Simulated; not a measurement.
TiSi: geometry relaxation

The run: geometry relaxation of TiSi (Cm, 8 atoms in the cell). Method and program: DFT PBE, scalar-relativistic, plane waves, PAW, no spin polarisation.

The structure was made by a generator, so it may or may not be a known phase. Figures and captions count atoms from 1; the log counts them from 0 in places.

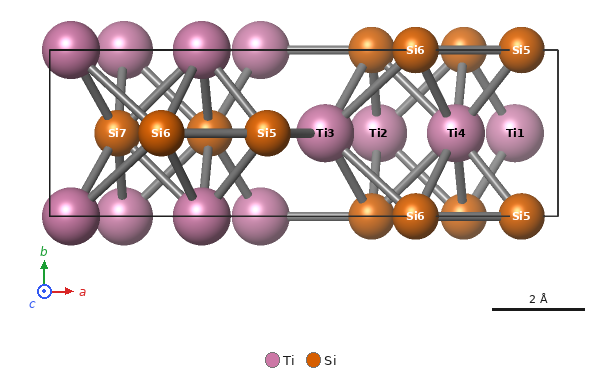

*The starting structure (ball-and-stick view of the cell 2 times as large as that of the calculation, set on its symmetry axes, along the c axis; atoms are numbered from 1 in the order of the input). An atom can appear more than once, as a periodic image.*

**Input file**
```yaml
crystal:
  lattice:
    - [5.8961710937, -1.8224122254, 0.0]
    - [5.8961710937, 1.8224122254, 0.0]
    - [-2.0264833721, 0.0, 5.8084505782]
  atoms:
    - { symbol: Ti, position: [0.5847273516, 0.5847273516, 0.7698832225] }
    - { symbol: Ti, position: [0.853835866, 0.853835866, 0.8209269634] }
    - { symbol: Ti, position: [0.9579441664, 0.9579441664, 0.3388948846] }
    - { symbol: Ti, position: [0.7007826744, 0.7007826744, 0.3154365527] }
    - { symbol: Si, position: [0.0716793713, 0.0716793713, 0.0551214046] }
    - { symbol: Si, position: [0.280133726, 0.280133726, 0.063289983] }
    - { symbol: Si, position: [0.3664398652, 0.3664398652, 0.5221955746] }
    - { symbol: Si, position: [0.1852738352, 0.1852738352, 0.6142514145] }
basis:
  ecutwfc: 420
kpoints:
  mp_grid: { grid: [6, 6, 4] }
hamiltonian:
  xc: pbe
scf:
  occupations: { method: gaussian, width: 0.1 }
  lower_state_search: "off"
output:
  forces: true
  stress: true
  eigenvalues: true
relax:
  adjacent_minimum: "off"
  f_tol: 0.04
  max_steps: 70
  cell: { stress_tol: 0.4 }
```

Launched with:
```bash
dft run input.yaml --threads 1 --pin off --max-ram 2560MiB --backend cpu --events-out ev --progress --plain --runs-dir out
```

**The program's output**
```
Engine: dft, x86_64-unknown-linux-gnu
Pseudopotentials: kind: paw
Pseudopotential: Ti, paw, valence charge 12, recommended cutoff 420 eV (normal), Ti.paw
Pseudopotential: Si, paw, valence charge 4, recommended cutoff 420 eV (normal), Si.paw
Functional definition: PBE
  parameter kappa = 0.804
  parameter beta = 0.06672455060314922
  exchange = pbe_x(kappa = kappa, mu = beta*pi^2/3)
  correlation = pbe_c(beta = beta)
Crystal: 8 atoms, lattice volume = 124.827 Å³
Basis set: ecut = 420 eV, 2429 PW (Γ), exchange–correlation on 90×90×90 points (8 copies of the dense FFT grid, shifted against one another)
Bands: 40, of which v1, the nominal top of the filled ones, is band 32 counted from 1 (31 counted from 0)
Symmetry: 2 space group operations
Space group: Cm (ITA 8), of the structure as read, at distance tolerance 5.0e-5 Å
k-points: 47 of 144 (time reversal used)
Non-local potential: Ti, projectors of the file, l = 0: 3, l = 1: 2, l = 2: 3, l = 3: 1
Non-local potential: Si, projectors of the file, l = 0: 2, l = 1: 2, l = 2: 2
PAW form: soft (Blöchl's): semilocal exchange-correlation on the pseudo side does not see the compensation charge
PAW one-centre angular grid: Ti, 590 points (default); XC on 64 Gauss nodes
PAW one-centre angular grid: Si, 110 points (default); XC on 64 Gauss nodes
Initial density: superposition of atomic densities (neutral atoms: chi_scale 0, normalization atom), corrected by the library's trained network
Initial wavefunctions: pseudopotential atomic-orbital guess
Functional: x = pbe(κ = 0.804, μ = 0.2195149727645171), c = pbe(β = 0.06672455060314922)
SCF iter   1: F=—  HF=-12546.361182 eV  |F-HF|=—  |Δ(HF+E_count)|=         —  Δρ=5.29e-3  dr2=4.30e-2  ethr=1.77e-3  ⟨swp⟩=6.0  Hψ=7933  notcnv=0
preconditioner: auto → Kerker (q_TF=auto, 2.441 Å⁻¹)  [metal: Δε(μ)=0.026 eV  Ē_g=4.949 eV  σ=0.100 eV  W_gap=0.15  n_scr=36 (ndim 8)  ℏωp=18.8 eV  f_vac=0.000  D(μ)=6.30/eV (n_scr^D=58)]
SCF iter   2: F=—  HF=-12546.354995 eV  |F-HF|=—  |Δ(HF+E_count)|=   6.19e-3  Δρ=2.59e-3  dr2=1.20e-2  ethr=6.71e-5  ⟨swp⟩=2.0  Hψ=2401  notcnv=0
SCF iter   3: F=—  HF=-12546.353174 eV  |F-HF|=—  |Δ(HF+E_count)|=   1.82e-3  Δρ=8.19e-4  dr2=1.11e-3  ethr=1.88e-5  ⟨swp⟩=2.6  Hψ=2883  notcnv=0
SCF iter   4: F=—  HF=-12546.352948 eV  |F-HF|=—  |Δ(HF+E_count)|=   2.26e-4  Δρ=2.66e-4  dr2=1.20e-4  ethr=1.74e-6  ⟨swp⟩=2.0  Hψ=2375  notcnv=0
SCF iter   5: F=—  HF=-12546.352924 eV  |F-HF|=—  |Δ(HF+E_count)|=   2.31e-5  Δρ=6.19e-5  dr2=8.69e-6  ethr=1.87e-7  ⟨swp⟩=2.0  Hψ=2455  notcnv=0
SCF iter   6: F=—  HF=-12546.352907 eV  |F-HF|=—  |Δ(HF+E_count)|=   1.74e-5  Δρ=2.21e-5  dr2=1.10e-6  ethr=1.36e-8  ⟨swp⟩=2.6  Hψ=2858  notcnv=0
SCF iter   7: F=-12546.352907 eV  HF=-12546.352907 eV  |F-HF|=2.52e-8  |Δ(HF+E_count)|=   7.03e-8  Δρ=5.40e-6  dr2=5.43e-8  ethr=1.56e-10  ⟨swp⟩=8.8  Hψ=8110  notcnv=0
SCF 1 converged in 7 iterations: F = -12546.352907 eV  dr2 = 5.43e-8
  greatest PAW one-centre occupation: 0.999 electrons in one spin orbital (limit 2), on the Ti atom at site 2 (counted from 0), in its partial waves of l = 0
relax step   1: F+E_penalty+E_count = -12546.35290696 eV  Δ(F+E_penalty+E_count) = +0.000e0 eV  max|allowed force component| = 5.735e-2 eV/Å  Δτ_max = 0.0000 Å  P = +0.071 GPa  Ω = 124.827 Å³  (7 SCF iters, dr2 threshold 1.00e-7 eV, accepted)
Crystal: 8 atoms, lattice volume = 124.865 Å³
Basis set: ecut = 420 eV, 2421 PW (Γ), exchange–correlation on 90×90×90 points (8 copies of the dense FFT grid, shifted against one another)
Initial density: handed on by an earlier stage of this run
Initial wavefunctions: those handed on with the density
iter 1 solved again at ethr=2.37e-6 eV; its pass at ethr=3.10e-3 eV (dr2=1.51e-3 eV) is discarded
SCF iter   1: F=—  HF=-12546.354073 eV  |F-HF|=—  |Δ(HF+E_count)|=         —  Δρ=7.70e-4  dr2=1.53e-3  ethr=2.37e-6  ⟨swp⟩=2.1  Hψ=7944  notcnv=0
preconditioner: auto → Kerker (q_TF=auto, 2.441 Å⁻¹)  [metal: Δε(μ)=0.018 eV  Ē_g=4.959 eV  σ=0.100 eV  W_gap=0.10  n_scr=36 (ndim 8)  ℏωp=18.8 eV  f_vac=0.000  D(μ)=6.40/eV (n_scr^D=58)]
SCF iter   2: F=—  HF=-12546.353898 eV  |F-HF|=—  |Δ(HF+E_count)|=   1.75e-4  Δρ=4.33e-4  dr2=5.89e-4  ethr=2.37e-6  ⟨swp⟩=1.0  Hψ=1880  notcnv=0
SCF iter   3: F=—  HF=-12546.353784 eV  |F-HF|=—  |Δ(HF+E_count)|=   1.14e-4  Δρ=6.05e-5  dr2=6.27e-6  ethr=9.20e-7  ⟨swp⟩=2.0  Hψ=2507  notcnv=0
SCF iter   4: F=—  HF=-12546.353751 eV  |F-HF|=—  |Δ(HF+E_count)|=   3.32e-5  Δρ=2.72e-5  dr2=1.20e-6  ethr=9.80e-9  ⟨swp⟩=2.1  Hψ=2706  notcnv=0
iter 5 did not close the SCF: its close was put off for the readings that it lacked (scf_convergence_deferred on its scf_iter line)
SCF iter   5: F=-12546.353751 eV  HF=-12546.353751 eV  |F-HF|=1.30e-7  |Δ(HF+E_count)|=   1.78e-7  Δρ=1.07e-5  dr2=1.89e-7  ethr=1.87e-9  ⟨swp⟩=2.7  Hψ=3294  notcnv=0
SCF iter   6: F=-12546.353751 eV  HF=-12546.353751 eV  |F-HF|=3.14e-9  |Δ(HF+E_count)|=   3.83e-8  Δρ=2.39e-6  dr2=8.78e-9  ethr=2.95e-10  ⟨swp⟩=2.5  Hψ=7236  notcnv=0
SCF 2 converged in 6 iterations: F = -12546.353751 eV  dr2 = 8.78e-9
relax step   2: F+E_penalty+E_count = -12546.35375059 eV  Δ(F+E_penalty+E_count) = -8.436e-4 eV  max|allowed force component| = 2.134e-2 eV/Å  Δτ_max = 0.0092 Å  P = +0.035 GPa  Ω = 124.865 Å³  energy of the carried Pulay correction = -5.555e-6 eV  (6 SCF iters, dr2 threshold 2.06e-7 eV, accepted)
Initial wavefunctions: pseudopotential atomic-orbital guess (no wavefunctions were taken with the density)
iter 1 solved again at ethr=8.10e-7 eV; its pass at ethr=3.10e-3 eV (dr2=5.18e-4 eV) is discarded
SCF iter   1: F=—  HF=-12546.353779 eV  |F-HF|=—  |Δ(HF+E_count)|=         —  Δρ=4.28e-6  dr2=1.24e-8  ethr=8.10e-7  ⟨swp⟩=3.1  Hψ=12259  notcnv=0
eigensolver tolerance schedule: the retry pair's looser diagonalisation over-reported the residual by 41741.83 of it (diagonalisation noise at an unbounded share of the residual, at the tolerance the schedule requests for it); recorded, not acted on — ethr = c·dr2/N_el stays at c = 1.0e-1
preconditioner: auto → Kerker (q_TF=auto, 2.441 Å⁻¹)  [metal: Δε(μ)=0.017 eV  Ē_g=4.960 eV  σ=0.100 eV  W_gap=0.10  n_scr=36 (ndim 8)  ℏωp=18.8 eV  f_vac=0.000  D(μ)=6.42/eV (n_scr^D=58)]
SCF iter   2: F=—  HF=-12546.353755 eV  |F-HF|=—  |Δ(HF+E_count)|=   2.37e-5  Δρ=2.25e-6  dr2=4.51e-9  ethr=1.94e-11  ⟨swp⟩=4.0  Hψ=4482  notcnv=0
iter 3 did not close the SCF: its close was put off for the readings that it lacked (scf_convergence_deferred on its scf_iter line)
SCF iter   3: F=-12546.353755 eV  HF=-12546.353755 eV  |F-HF|=9.50e-10  |Δ(HF+E_count)|=   8.22e-9  Δρ=1.07e-6  dr2=1.48e-9  ethr=7.05e-12  ⟨swp⟩=1.0  Hψ=1880  notcnv=0
iter 4 did not close the SCF: its close was put off for the readings that it lacked (scf_convergence_deferred on its scf_iter line)
SCF iter   4: F=-12546.353755 eV  HF=-12546.353755 eV  |F-HF|=9.09e-12  |Δ(HF+E_count)|=   1.24e-9  Δρ=2.44e-7  dr2=9.17e-11  ethr=2.32e-12  ⟨swp⟩=2.0  Hψ=2530  notcnv=0
iter 5 did not close the SCF: its close was put off for the readings that it lacked (scf_convergence_deferred on its scf_iter line)
SCF iter   5: F=-12546.353755 eV  HF=-12546.353755 eV  |F-HF|=5.46e-12  |Δ(HF+E_count)|=  3.64e-11  Δρ=1.22e-7  dr2=2.42e-11  ethr=1.00e-12  ⟨swp⟩=1.0  Hψ=1880  notcnv=0
iter 6 did not close the SCF: its close was put off for the readings that it lacked (scf_convergence_deferred on its scf_iter line)
SCF iter   6: F=-12546.353755 eV  HF=-12546.353755 eV  |F-HF|=1.82e-12  |Δ(HF+E_count)|=  5.46e-12  Δρ=5.72e-8  dr2=4.62e-12  ethr=1.00e-12  ⟨swp⟩=1.0  Hψ=1880  notcnv=0
SCF iter   7: F=-12546.353755 eV  HF=-12546.353755 eV  |F-HF|=1.82e-12  |Δ(HF+E_count)|=  1.82e-12  Δρ=2.31e-8  dr2=9.45e-13  ethr=1.00e-12  ⟨swp⟩=1.5  Hψ=4243  notcnv=0
SCF 3 converged in 7 iterations: F = -12546.353755 eV  dr2 = 9.45e-13
relax step   3: F+E_penalty+E_count = -12546.35375499 eV  Δ(F+E_penalty+E_count) = -4.393e-6 eV  max|allowed force component| = 2.133e-2 eV/Å  Δτ_max = 0.0000 Å  P = +0.035 GPa  Ω = 124.865 Å³  stress off target by 7.37e-2 GPa  SCF on the basis re-selected at this cell (its energy is not comparable with the rows above)  (7 SCF iters)
```

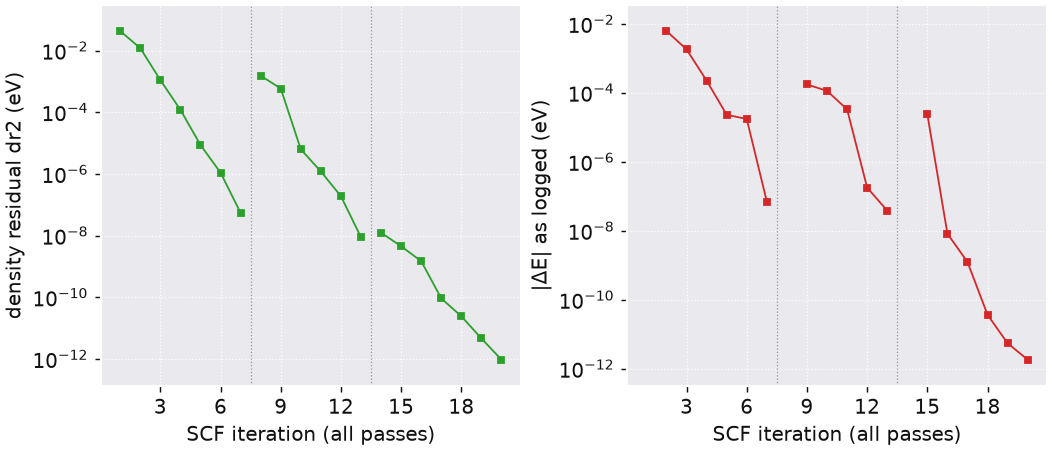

*Convergence of the self-consistent field: density residual dr2 and size of the energy change against the SCF iteration. The dotted lines part the SCF passes of the relaxation: geometry steps, rejected trials and re-solves on a re-selected basis.*

The passes take 7, 6 and 7 iterations.

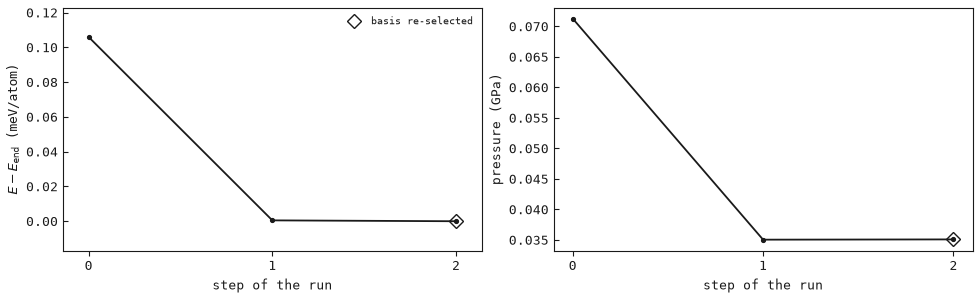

*Progress of the relaxation, step by step (the first geometry is step 0 here and step 1 in the log).*

Ti2 moves most relative to the cell: 0.009 Å. By element the largest moves are Ti 0.009 Å, Si 0.006 Å. After 1 geometry step the energy has fallen by 0.1 meV per atom. The largest force component goes from 0.057 to 0.021 eV/Å. Pressure: 0.07 GPa at the start and 0.04 GPa at the end. A last SCF at the same geometry on a re-selected plane-wave basis shifts the energy by next to nothing (0.0 meV per atom). (Atoms are counted from 1 in the order of the input.)

```
basis re-selected at this cell: Δ(F+E_penalty+E_count) = -4.393e-6 eV, ΔP = +0.000 GPa vs the last step (what re-selecting the basis moved, of the pressure what is left beyond the Pulay correction that the steps carried, after the strain that the cell walked since its last selection, with what the two solves' SCF thresholds leave and, on support functions, any second-order correction that the steps lacked; it is no measure of the basis error at this ecutwfc). This SCF's stress stands 7.37e-2 GPa from its target on what of the cell is left free (relax.cell.stress_tol is 4.00e-1 GPa) and its largest allowed force component is 2.13e-2 eV/Å (relax.f_tol is 4.00e-2 eV/Å): within both
SCF converged after 7 iterations
Free energy (F): -12546.353755 eV
Harris-Foulkes:  -12546.353755 eV  (|F-HF|=1.82e-12)
Internal energy: -12546.321657 eV  (E = F + TS)
E sigma→0 (E₀):  -12546.337706 eV
Entropy (-TS):   -0.032098 eV (-4.012 meV/atom)
Fermi energy:    12.125119 eV
--- Per-component energies (eV) ---
  E_band       = -594.345409
  E_kinetic    = 1261.088305
  E_local      = -3919.460007  (includes V_loc(G=0)·N_el)
  E_nonlocal   = 136.157803
  E_hartree    = 1652.779964
  E_xc         = -617.166584
  E_vxc        = -683.626796  (∫ρ·V_xc dr)
  E_paw        = -6242.023113  (= ΣΔE_a)
  E_vpaw       = -694.065147  (= ΣTr[D̂ρ^β])
  E_aug_tail   = 0.000519  (compensation charges beyond the density's cutoff)
  E_ewald      = -4817.698544
  E_smearing   = -0.032098  (= −TS)
  E_closure    = -0.000000  (closes the sum)
  Σ components = -12546.353755   (vs F -12546.353755, Δ=0.00e0)
--- Forces (eV/Å), atoms counted from 1 ---
  atom   1  Ti     0.00439258    -0.00000000     0.00503641
  atom   2  Ti    -0.00916056     0.00000000     0.01842630
  atom   3  Ti     0.00074272     0.00000000    -0.00594713
  atom   4  Ti     0.02133350    -0.00000000     0.00191158
  atom   5  Si    -0.02128203    -0.00000000    -0.00229398
  atom   6  Si     0.01695352     0.00000000     0.00390933
  atom   7  Si    -0.00991054     0.00000000    -0.00051292
  atom   8  Si    -0.00306909    -0.00000000    -0.02052962
  max |Σ_I F_I| component: 9.63e-8 eV/Å
--- Stress (GPa, compression-positive) ---
        0.049395       0.000000       0.041493
        0.000000       0.052839       0.000000
        0.041493       0.000000       0.003048
  P = ⅓ Tr σ = 0.0351 GPa (0.351 kbar)
--- Band table (eV; the first three rows and the last of 47) ---
  k-point 0: bands = ["-44.7310", "-44.6578", "-44.6099", "-44.6011", "-21.0762", "-21.0571", "-21.0389", "-21.0087", "-21.0041", "-20.9729", "-20.9151", "-20.9143", "-20.8769", "-20.8294", "-20.8138", "-20.7652", "0.6401", "3.7834", "4.6129", "5.2177", "6.4101", "7.5203", "7.9934", "9.9399", "10.4129", "10.4755", "10.8606", "10.9826", "11.0232", "11.1738", "11.4036", "11.4939", "11.8668", "12.5560", "12.6713", "13.1795", "13.3114", "13.6804", "13.7316", "13.7652"]
  k-point 1: bands = ["-44.7306", "-44.6583", "-44.6103", "-44.6007", "-21.0759", "-21.0553", "-21.0250", "-21.0043", "-21.0015", "-20.9727", "-20.9542", "-20.9145", "-20.8475", "-20.8342", "-20.8174", "-20.7704", "0.9034", "2.8199", "4.6550", "5.7098", "6.8013", "7.3085", "8.8008", "9.9337", "9.9342", "10.3843", "10.5186", "10.7898", "10.9429", "11.4006", "11.5508", "11.6734", "12.0293", "12.6520", "12.8761", "12.9460", "12.9515", "13.5881", "13.8477", "14.0357"]
  k-point 2: bands = ["-44.7302", "-44.6587", "-44.6108", "-44.6002", "-21.0755", "-21.0578", "-21.0245", "-21.0048", "-20.9866", "-20.9723", "-20.9391", "-20.9149", "-20.8852", "-20.8338", "-20.8185", "-20.7602", "1.6140", "1.7184", "4.6540", "5.8562", "6.6734", "8.7837", "9.0052", "9.1234", "9.9323", "10.1302", "10.3068", "10.8820", "10.9074", "11.2566", "11.5209", "11.7777", "12.1553", "12.6877", "12.9406", "13.0131", "13.2153", "13.5995", "13.6528", "13.6875"]
  k-point 46: bands = ["-44.7298", "-44.6572", "-44.6102", "-44.6027", "-21.0776", "-21.0264", "-21.0072", "-20.9911", "-20.9753", "-20.9712", "-20.9488", "-20.9113", "-20.8839", "-20.8757", "-20.8240", "-20.7827", "1.7264", "1.9979", "3.9960", "4.9231", "8.1511", "8.6819", "9.0603", "9.8823", "10.0100", "10.0684", "10.0987", "10.6588", "10.6855", "10.9109", "11.5980", "11.9978", "12.0378", "12.2416", "12.5643", "13.6236", "13.6790", "13.8203", "13.8947", "14.0388"]
--- Relaxed structure (2 steps of the walk, 2 accepted, 1 SCFs on fresh bases) ---
  F+E_penalty+E_count = -12546.35375499 eV   max|allowed force component| = 2.133e-2 eV/Å   (the final SCF, on the basis selected at the relaxed cell)
  cell:  # Å, volume = 124.8655 Å³
    - [5.90082167255867, -1.82234694486375, -0.004640578778591382]
    - [5.90082167255867, 1.82234694486375, -0.004640578778591382]
    - [-2.032653290278985, -8.744611053924227e-34, 5.807489792093224]
  atoms:
    - { symbol: Ti, position: [0.5850143998690944, 0.5850143998690944, 0.7696401344602215] }
    - { symbol: Ti, position: [0.8532386588923041, 0.8532386588923041, 0.8215808423496888] }
    - { symbol: Ti, position: [0.9581269838581669, 0.9581269838581669, 0.3395524980867606] }
    - { symbol: Ti, position: [0.7010622656481937, 0.7010622656481937, 0.3148846941958367] }
    - { symbol: Si, position: [0.07149650840335112, 0.07149650840335112, 0.055312472593552015] }
    - { symbol: Si, position: [0.2800402652072325, 0.2800402652072325, 0.06341346100106049] }
    - { symbol: Si, position: [0.3665358533041186, 0.3665358533041186, 0.5223575109855219] }
    - { symbol: Si, position: [0.18530192091753844, 0.18530192091753844, 0.6132583862273574] }
```

**Trajectory as extended XYZ (Å, eV, eV/Å), 3 frames, from step=1 to step=3**
```
8
Lattice="5.8962 -1.8224 0.0000 5.8962 1.8224 0.0000 -2.0265 0.0000 5.8085" Properties=species:S:1:pos:R:3:forces:R:3 step=1 energy=-12546.35291 pressure_GPa=0.07
Ti    5.3351    0.0000    4.4718    0.0108   0.0000  -0.0105
Ti    8.4051    0.0000    4.7683   -0.0573   0.0000   0.0257
Ti   10.6096    0.0000    1.9685    0.0086   0.0000   0.0233
Ti    7.6246    0.0000    1.8322    0.0165   0.0000  -0.0129
Si    0.7336    0.0000    0.3202   -0.0194   0.0000   0.0294
Si    3.1752    0.0000    0.3676    0.0235   0.0000   0.0113
Si    3.2630    0.0000    3.0331    0.0023   0.0000  -0.0179
Si    0.9400    0.0000    3.5678    0.0150   0.0000  -0.0484
8
Lattice="5.9008 -1.8223 -0.0046 5.9008 1.8223 -0.0046 -2.0327 0.0000 5.8075" Properties=species:S:1:pos:R:3:forces:R:3 step=2 energy=-12546.35375 pressure_GPa=0.04
Ti    5.3397    0.0000    4.4642    0.0044   0.0000   0.0051
Ti    8.3996    0.0000    4.7634   -0.0092   0.0000   0.0184
Ti   10.6173    0.0000    1.9631    0.0007   0.0000  -0.0059
Ti    7.6336    0.0000    1.8222    0.0213   0.0000   0.0019
Si    0.7313    0.0000    0.3206   -0.0213   0.0000  -0.0023
Si    3.1760    0.0000    0.3657    0.0169   0.0000   0.0039
Si    3.2640    0.0000    3.0302   -0.0099   0.0000  -0.0005
Si    0.9403    0.0000    3.5598   -0.0031   0.0000  -0.0205
8
Lattice="5.9008 -1.8223 -0.0046 5.9008 1.8223 -0.0046 -2.0327 0.0000 5.8075" Properties=species:S:1:pos:R:3:forces:R:3 step=3 energy=-12546.35376 pressure_GPa=0.04
Ti    5.3397    0.0000    4.4642    0.0044   0.0000   0.0050
Ti    8.3996    0.0000    4.7634   -0.0092   0.0000   0.0184
Ti   10.6173    0.0000    1.9631    0.0007   0.0000  -0.0059
Ti    7.6336    0.0000    1.8222    0.0213   0.0000   0.0019
Si    0.7313    0.0000    0.3206   -0.0213   0.0000  -0.0023
Si    3.1760    0.0000    0.3657    0.0170   0.0000   0.0039
Si    3.2640    0.0000    3.0302   -0.0099   0.0000  -0.0005
Si    0.9403    0.0000    3.5598   -0.0031   0.0000  -0.0205
```

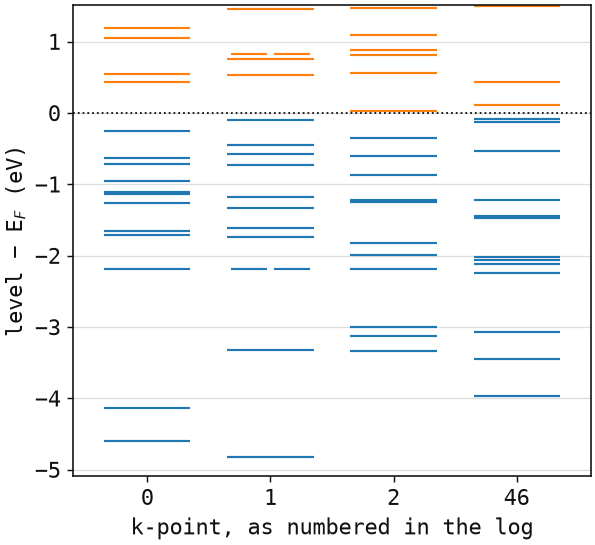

*Kohn–Sham levels near the Fermi level (dotted) at the few k-points that the log prints; levels within 0.02 eV of each other stand side by side.*

The system is metallic on the full mesh.

**Summary**

```tsv
quantity	value
outcome	converged
space group (tolerance 0.01 Å)	Cm (8)
electrons treated	64
free energy	−12546.3538 eV
Fermi energy	12.125 eV
gap on the k-point mesh	none (metallic)
pressure	0.04 GPa
final volume	124.87 Å³
largest force (length of the vector) at the end	0.021 eV/Å
final cell	a = 6.176 Å, b = 6.176 Å, c = 6.153 Å, α = 108.44°, β = 108.44°, γ = 34.32°
hardware	1 thread of AMD EPYC (Zen 3), 189 GiB of memory available, shared host
wall time	98 s
peak memory	0.52 GiB
```
